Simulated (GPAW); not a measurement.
## MgSe (Fm-3m): G0W0 on several meshes in GPAW

Aim: the GW shift of MgSe (Fm-3m) against the k mesh.

Calculated with GPAW 26.7.0; PBE and many-body steps on it, plane waves.

The database entry behind the starting cell differs from later determinations by our own check (0.1 to 0.3 % short, probably kX units), so it need not match the best structure at ambient conditions.

## Step 1: Starting point

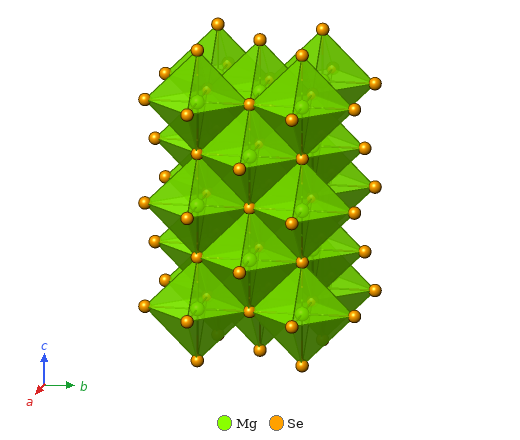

The starting structure, seen slightly off an axis (magnesium green, selenium orange). 1×1×2 cells are drawn. This picture shows the conventional cell, with its axes. Some periodic images of atoms are drawn too.

Coordinates:

```cif
data_structure
_symmetry_space_group_name_H-M 'P 1'
_symmetry_Int_Tables_number 1
_cell_length_a 3.8544
_cell_length_b 3.8544
_cell_length_c 3.8544
_cell_angle_alpha 60.000
_cell_angle_beta 60.000
_cell_angle_gamma 60.000
_cell_volume 40.49
loop_
_atom_site_label
_atom_site_type_symbol
_atom_site_fract_x
_atom_site_fract_y
_atom_site_fract_z
_atom_site_occupancy
Mg1 Mg 0.00000 0.00000 0.00000 1
Se2 Se 0.50000 0.50000 0.50000 1
```

The cell and positions come from the Crystallography Open Database and are kept as given unless a step says otherwise.

## Step 2: Empty states on the mesh, 4×4×4 mesh, 373 bands

This step: GPAW 26.7.0; DFT, PBE, plane waves, PAW.

The sums over transitions need many empty states on a uniform mesh; this step solves for them.

The input, run.py:

```python
import json
import numpy as np
from gpaw.mpi import world
from gpaw import GPAW

calc = GPAW('gs.gpw').fixed_density(kpts={'size': (4, 4, 4), 'gamma': True},
    parallel={'domain': 1, 'band': 1},
    txt='nscf.txt')
calc.diagonalize_full_hamiltonian(nbands=373)
calc.write('full.gpw', mode='all')
res = {}
kpts = calc.get_ibz_k_points()
res['kpts'] = kpts
res['eigenvalues'] = [calc.get_eigenvalues(kpt=k) for k in range(len(kpts))]
res['n_electrons'] = calc.get_number_of_electrons()

if world.rank == 0:
    with open('result.json', 'w') as f:
        json.dump(res, f, default=lambda x: x.tolist())
```

On the command line:

```sh
mpirun -n 4 gpaw python run.py
```

Numbers of over 12 decimals in the logs are rounded to 6 here.

The log of the run:

```text
Diagonalizing LCAO Hamiltonian
Converting LCAO to pw mode
convergence criteria:
- Maximum integral of absolute [eigenst]ate change: 4e-08 eV^2 / valence electron
maximum number of iterations: 100

SCF iterations
|iter     |     time |      energy | eigst |  dens |
|iter:   1|  |             | +1.09 |       |
|iter:   2|  |             | +0.28 |       |
|iter:   3|  |             | -0.65 |       |
[...]
|iter:   8|  |             | -6.28 |       |
|iter:   9|  |             | -6.91 |       |
|iter:  10|  |             | -7.99c|       |
SCF steps: 10
  __  _  _
 | _ |_)|_||  |
 |__||  | ||/\| - 26.7.0

Input parameters:
  mode=PW(ecut=450.000000),
  convergence={'density': 1e-06, 'bands': -3},
  gpts=array([20, 20, 20]),
  kpts=MonkhorstPack(size=(4, 4, 4), gamma=True),
  maxiter=100,
  nbands=15,
  occupations=Occupations(name='fermi-dirac', width=0.001, fixmagmom=False),
  parallel={'domain': 1, 'band': 1},
  xc=XC(name='PBE')
Matrix size: 893x893
# Writing to full.gpw (mode='all')
  [... matrices ...]

timing:  # [seconds]
  Total: 1.670  # ━━━━━━━━━━━━━━━━━━━━━━━━━━━━━━━━━━━━━━━━━━━━━━━━━━━━━━━━━━━
```

Wall time 4.4 s (4 MPI ranks of Arm Neoverse V2, shared host); peak memory 0.91 GiB.

Numbers from this step:

| Quantity | Value |
| --- | --- |
| gap | 1.822 eV |
| k of the valence top | 0, 0, 0 |
| k of the conduction bottom | 0.5, 0.5, 0 |
| least direct gap | 2.622 eV |
| k points computed | 8 |
| lowest point of the top converged band, above the valence top | 237.2693 eV |

On this mesh the gap is 1.822 eV.

## Step 3: 4×4×4

G0W0 replaces the xc potential by the self-energy, built once from these orbitals. Only a window of levels is corrected, while the sums run over the empty bands that the input names.

This step: G0W0 on PBE, plane waves, PAW.

The input, run.py:

```python
import json
import numpy as np
from gpaw.mpi import world
from gpaw.response.g0w0 import G0W0

gw = G0W0('full.gpw',
    filename='gw',
    kpts=[0, 5],
    bands=(6, 10),
    ecut=75,
    nbands=59,
    integrate_gamma='WS',
    ppa=True)
gw.calculate()
res = {mode: {k: v for k, v in r.items() if k != 'sigma_eskwn'}
       for mode, r in gw.all_results.items()}

if world.rank == 0:
    with open('result.json', 'w') as f:
        json.dump(res, f, default=lambda x: x.tolist())
```

On the command line:

```sh
mpirun -n 4 gpaw python run.py
```

The log of the run:

```text
Using integrator: PointIntegrator
FrequencyGridDescriptor(from 0.000+0.000j to 0.000+27.211j eV, 2 points)
Nonperiodic BCs:  [False False False]
Using integrator: PointIntegrator
FrequencyGridDescriptor(from 0.000+0.000j to 0.000+27.211j eV, 2 points)
Nonperiodic BCs:  [False False False]
  ___  _ _ _
 |   || | | |
 | | || | | |
 |__ ||_____|
 |___|

BZ k-points: Symmetries present (total): 48

  [... matrices ...]
64 k-points: 4 x 4 x 4 Monkhorst-Pack grid + [1/8,1/8,1/8]
8 k-points in the irreducible part of the Brillouin zone
       k-points in crystal coordinates                weights
   0:     0.00000000    0.00000000    0.00000000          1/64
   1:     0.25000000    0.25000000    0.00000000          6/64
   2:     0.25000000    0.25000000    0.25000000          8/64
   3:     0.50000000    0.25000000   -0.25000000          6/64
   4:     0.50000000    0.25000000    0.25000000         12/64
   5:     0.50000000    0.50000000    0.00000000          3/64
   6:     0.50000000    0.50000000    0.25000000         24/64
   7:     0.50000000    0.50000000    0.50000000          4/64

Distributing spins, k-points and bands (1 x 2 x 4) over 4 processes
Number of blocks: 1

Quasi particle states:
k-points (IBZ indices): [0, 5]
Band range: (6, 10)
  [... matrices ...]
Computational parameters:
Plane wave cut-off: 75 eV
Number of bands: 59
Coulomb cutoff: None
Broadening: 0.1 eV

fxc modes: GW
Kernel: RPA
Using Godby-Needs plasmon-pole approximation:
  Fitting energy: i*E0, E0 = 1.000 Hartree
Summing all q:

Calculating screened Coulomb potential
No Coulomb truncation
FrequencyGridDescriptor(from 0.000+0.000j to 0.000+27.211j eV, 2 points)
Removing empty qpoint cache files...

Calculating chi0 body with:
    Ground state adapter containing:
    Number of spins: 1
    Number of kpoints: 64
    Number of irreducible kpoints: 8
    Number of completely occupied states: 8
    Number of partially occupied states: 8
    Occupied states memory: 0.9765625 M / cpu

    Linear response parametrization:
    q_c: [0.0, 0.0, 0.0]
    Number of frequency points: 2
    Planewave cutoff: 75.0
    Number of bands: 59
    Number of planewaves: 59
    Broadening (eta): 1e-06
    comm.size: 4
    kncomm.size: 4
    blockcomm.size: 1

    Memory estimate of potentially large arrays:
        chi0_wGG: 0.106232 M / cpu
Integrating chi0 body.

Symmetries of q_c:
    Direct symmetries (Uq -> q): 48
    Indirect symmetries (TUq -> q): 0
In total 48 allowed symmetries.

  [... matrices ...]
8 groups of equivalent kpoints. 87.5% reduction.

Integral kind: response function
Integrating chi0 head and wings.

Symmetries of q_c:
    Direct symmetries (Uq -> q): 48
    Indirect symmetries (TUq -> q): 0
In total 48 allowed symmetries.

  [... matrices ...]
8 groups of equivalent kpoints. 87.5% reduction.

Integral kind: response function wings

Calculating chi0 body with:
    Ground state adapter containing:
    Number of spins: 1
    Number of kpoints: 64
    Number of irreducible kpoints: 8
    Number of completely occupied states: 8
    Number of partially occupied states: 8
    Occupied states memory: 0.9765625 M / cpu

    Linear response parametrization:
[... the further q-points ...]

Results:
f:      Occupation numbers
eps:     KS-eigenvalues [eV]
vxc:     KS vxc [eV]
exx:     Exact exchange [eV]
sigma:   Self-energies [eV]
dsigma:  Self-energy derivatives
Z:       Renormalization factors
qp:      QP-energies [eV]

k-point 0 (0): (0.000, 0.000, 0.000)                GW
band       f     eps     vxc     exx   sigma  dsigma       Z      qp
                                                                   GW
   6   1.000   4.958 -15.182 -17.781   1.923  -0.255   0.797   4.420
   7   1.000   4.958 -15.182 -17.781   1.923  -0.255   0.797   4.419
   8   0.000   7.580 -13.074  -8.703  -3.560  -0.226   0.816   8.242
   9   0.000  12.387  -9.471  -4.731  -4.209  -0.252   0.799  12.810

k-point 1 (5): (0.500, 0.500, 0.000)                GW
band       f     eps     vxc     exx   sigma  dsigma       Z      qp
                                                                   GW
   6   1.000   3.175 -13.664 -16.892   2.262  -0.274   0.785   2.416
   7   1.000   3.175 -13.664 -16.892   2.262  -0.274   0.785   2.416
   8   0.000   6.780 -10.812  -6.896  -3.397  -0.225   0.816   7.203
   9   0.000   8.925  -8.576  -4.563  -3.714  -0.220   0.820   9.171
```

Wall time 7.2 s (4 MPI ranks); peak memory 0.93 GiB.

Numbers from this step:

```yaml
g0w0_gap_on_the_points_computed: 2.784 eV
least_direct_g0w0_gap_on_the_computed_points: 3.822 eV
z_at_the_valence_top: 0.7968
z_at_the_conduction_bottom: 0.8160
starting_gap_on_the_mesh: 1.822 eV
k_of_the_valence_top: 0, 0, 0
k_of_the_conduction_bottom: 0.5, 0.5, 0
```

The gap on the mesh goes from 1.82 eV to 2.78 eV, a correction of +0.96 eV.

## Step 4: Empty states on the mesh, 6×6×6 mesh, 69 bands

This step: DFT, PBE, plane waves, PAW.

The input, run.py:

```python
import json
import numpy as np
from gpaw.mpi import world
from gpaw import GPAW

calc = GPAW('gs.gpw').fixed_density(kpts={'size': (6, 6, 6), 'gamma': True},
    parallel={'domain': 1, 'band': 1},
    txt='nscf.txt')
calc.diagonalize_full_hamiltonian(nbands=69)
calc.write('full.gpw', mode='all')
res = {}
kpts = calc.get_ibz_k_points()
res['kpts'] = kpts
res['eigenvalues'] = [calc.get_eigenvalues(kpt=k) for k in range(len(kpts))]
res['n_electrons'] = calc.get_number_of_electrons()

if world.rank == 0:
    with open('result.json', 'w') as f:
        json.dump(res, f, default=lambda x: x.tolist())
```

On the command line:

```sh
mpirun -n 4 gpaw python run.py
```

The log of the run:

```text
Diagonalizing LCAO Hamiltonian
Converting LCAO to pw mode
convergence criteria:
- Maximum integral of absolute [eigenst]ate change: 4e-08 eV^2 / valence electron
maximum number of iterations: 100

SCF iterations
|iter     |     time |      energy | eigst |  dens |
|iter:   1|  |             | +1.05 |       |
|iter:   2|  |             | +0.39 |       |
|iter:   3|  |             | -0.73 |       |
|iter:   4|  |             | -2.79 |       |
|iter:   5|  |             | -3.75 |       |
|iter:   6|  |             | -5.53 |       |
|iter:   7|  |             | -6.28 |       |
|iter:   8|  |             | -7.61c|       |
SCF steps: 8
  __  _  _
 | _ |_)|_||  |
 |__||  | ||/\| - 26.7.0

Input parameters:
  mode=PW(ecut=450.000000),
  convergence={'density': 1e-06, 'bands': -3},
  gpts=array([20, 20, 20]),
  kpts=MonkhorstPack(size=(6, 6, 6), gamma=True),
  maxiter=100,
  nbands=15,
  occupations=Occupations(name='fermi-dirac', width=0.001, fixmagmom=False),
  parallel={'domain': 1, 'band': 1},
  xc=XC(name='PBE')
Matrix size: 899x899
# Writing to full.gpw (mode='all')
  [... matrices ...]

timing:  # [seconds]
  Total: 2.467  # ━━━━━━━━━━━━━━━━━━━━━━━━━━━━━━━━━━━━━━━━━━━━━━━━━━━━━━━━━━━
```

Run time: 5.3 s. Hardware: 4 MPI ranks; peak memory 0.89 GiB; 21 s of CPU time.

This step gave:

- gap: 1.822 eV
- k of the valence top: 0, 0, 0
- k of the conduction bottom: 0.5, 0.5, 0
- least direct gap: 2.622 eV
- k points computed: 16
- lowest point of the top converged band, above the valence top: 64.1873 eV

On this mesh the gap is 1.822 eV.

## Step 5: 6×6×6

This step: G0W0 on PBE, plane waves, PAW.

The input, run.py:

```python
import json
import numpy as np
from gpaw.mpi import world
from gpaw.response.g0w0 import G0W0

gw = G0W0('full.gpw',
    filename='gw',
    kpts=[0, 12],
    bands=(6, 10),
    ecut=75,
    nbands=59,
    integrate_gamma='WS',
    ppa=True)
gw.calculate()
res = {mode: {k: v for k, v in r.items() if k != 'sigma_eskwn'}
       for mode, r in gw.all_results.items()}

if world.rank == 0:
    with open('result.json', 'w') as f:
        json.dump(res, f, default=lambda x: x.tolist())
```

On the command line:

```sh
mpirun -n 4 gpaw python run.py
```

The log of the run:

```text
Using integrator: PointIntegrator
FrequencyGridDescriptor(from 0.000+0.000j to 0.000+27.211j eV, 2 points)
Nonperiodic BCs:  [False False False]
Using integrator: PointIntegrator
FrequencyGridDescriptor(from 0.000+0.000j to 0.000+27.211j eV, 2 points)
Nonperiodic BCs:  [False False False]
  ___  _ _ _
 |   || | | |
 | | || | | |
 |__ ||_____|
 |___|

BZ k-points: Symmetries present (total): 48

  [... matrices ...]
216 k-points: 6 x 6 x 6 Monkhorst-Pack grid + [1/12,1/12,1/12]
16 k-points in the irreducible part of the Brillouin zone
       k-points in crystal coordinates                weights
   0:     0.00000000    0.00000000    0.00000000          1/216
   1:     0.16666667    0.16666667    0.00000000          6/216
   2:     0.16666667    0.16666667    0.16666667          8/216
[...]
9:     0.50000000    0.33333333   -0.16666667         12/216
          ...
  15:     0.50000000    0.50000000    0.50000000          4/216

Distributing spins, k-points and bands (1 x 2 x 4) over 4 processes
Number of blocks: 1

Quasi particle states:
k-points (IBZ indices): [0, 12]
Band range: (6, 10)
  [... matrices ...]
Computational parameters:
Plane wave cut-off: 75 eV
Number of bands: 59
Coulomb cutoff: None
Broadening: 0.1 eV

fxc modes: GW
Kernel: RPA
Using Godby-Needs plasmon-pole approximation:
  Fitting energy: i*E0, E0 = 1.000 Hartree
Summing all q:

Calculating screened Coulomb potential
No Coulomb truncation
FrequencyGridDescriptor(from 0.000+0.000j to 0.000+27.211j eV, 2 points)
Removing empty qpoint cache files...

Calculating chi0 body with:
    Ground state adapter containing:
    Number of spins: 1
    Number of kpoints: 216
    Number of irreducible kpoints: 16
    Number of completely occupied states: 8
[...]
q_c: [1.3877787807814457e-17, 1.3877787807814457e-17, 1.3877787807814457e-17]
    Number of frequency points: 2
    Planewave cutoff: 75.0
    Number of bands: 59
    Number of planewaves: 59
    Broadening (eta): 1e-06
    comm.size: 4
    kncomm.size: 4
    blockcomm.size: 1

    Memory estimate of potentially large arrays:
        chi0_wGG: 0.106232 M / cpu
Integrating chi0 body.

Symmetries of q_c:
    Direct symmetries (Uq -> q): 48
    Indirect symmetries (TUq -> q): 0
In total 48 allowed symmetries.

  [... matrices ...]
16 groups of equivalent kpoints. 92.592593% reduction.

Integral kind: response function
Integrating chi0 head and wings.

Symmetries of q_c:
    Direct symmetries (Uq -> q): 48
    Indirect symmetries (TUq -> q): 0
In total 48 allowed symmetries.

  [... matrices ...]
16 groups of equivalent kpoints. 92.592593% reduction.

Integral kind: response function wings

Calculating chi0 body with:
    Ground state adapter containing:
    Number of spins: 1
    Number of kpoints: 216
    Number of irreducible kpoints: 16
    Number of completely occupied states: 8
    Number of partially occupied states: 8
[... the further q-points ...]

Results:
f:      Occupation numbers
eps:     KS-eigenvalues [eV]
vxc:     KS vxc [eV]
exx:     Exact exchange [eV]
sigma:   Self-energies [eV]
dsigma:  Self-energy derivatives
Z:       Renormalization factors
qp:      QP-energies [eV]

k-point 0 (0): (0.000, 0.000, 0.000)                GW
band       f     eps     vxc     exx   sigma  dsigma       Z      qp
                                                                   GW
   6   1.000   4.958 -15.182 -17.644   1.810  -0.256   0.796   4.439
   7   1.000   4.958 -15.182 -17.644   1.810  -0.256   0.796   4.439
   8   0.000   7.580 -13.074  -8.894  -3.387  -0.224   0.817   8.227
[...]
k-point 1 (12): (0.500, 0.500, 0.000)                GW
band       f     eps     vxc     exx   sigma  dsigma       Z      qp
                                                                   GW
[...]
8   0.000   6.780 -10.812  -6.996  -3.303  -0.225   0.816   7.199
   9   0.000   8.925  -8.576  -4.631  -3.647  -0.219   0.820   9.170
```

The job ended after 22 s (4 MPI ranks; peak memory 0.91 GiB; 86 s of CPU time).

Numbers from this step:

- G0W0 gap on the points computed: 2.760 eV
- least direct G0W0 gap on the computed points: 3.788 eV
- Z at the valence top: 0.7962
- Z at the conduction bottom: 0.8162
- starting gap on the mesh: 1.822 eV
- k of the valence top: 0, 0, 0
- k of the conduction bottom: 0.5, 0.5, 0

Against G0W0 in GPAW (4×4×4 mesh, 59 bands, screening to 75 eV, Godby-Needs plasmon pole), the gap moves by −0.023 eV.

## Step 6: The runs together

Times are wall times on 4 MPI ranks of Arm Neoverse V2, shared host, good to a factor of about two.

```tsv
run	mesh	bands	screening cutoff (eV)	DFT gap (eV)	gap on the mesh (eV)	direct (eV)	time
4×4×4	4×4×4	59	75	1.822	2.784	3.822	7.2 s
6×6×6	6×6×6	59	75	1.822	2.760	3.788	22 s
```

## Step 7: What came out

| Property | Result |
| --- | --- |
| 4×4×4 | 2.784 eV |
| 6×6×6 | 2.760 eV |
| known limits | not at the basis limit; no spin-orbit coupling; coarse k mesh |

**Reading.** 6×6×6: −0.023 eV against 4×4×4. Bands and cutoff are finite, so the gap is not at the basis limit. The miss can reach some tenths of an eV and take either sign; the mesh is an error of its own. These stock PAW sets were not made for GW; the filled d or f shell of Se lies in the frozen core, which bears on start and correction. In the G0W0 runs levels were corrected at 2 k points alone, so a gap called «on the mesh» is the least over those, and an edge elsewhere would be missed. The 4×4×4 mesh is coarse for this cell, which bears on the long-range parts of exchange and screening. The many-body steps are scalar-relativistic: spin-orbit coupling is not in them.

[Paths, hosts, dates, memory and timing lines, banners, echoed tables and standing remarks are left out of the program output.]

[Logs are printed without paths, hosts, clocks, repeated set-up lines and the standing remarks that a program may print on its own settings, such as how far it seeks lower states.]

[Runs of the session that timed out or met a known fault of the program may be left out.]

[Hosts, paths, dates, database ids (printed as entryN), source tags and the programs' standing remarks are cut or masked in the printed files.]
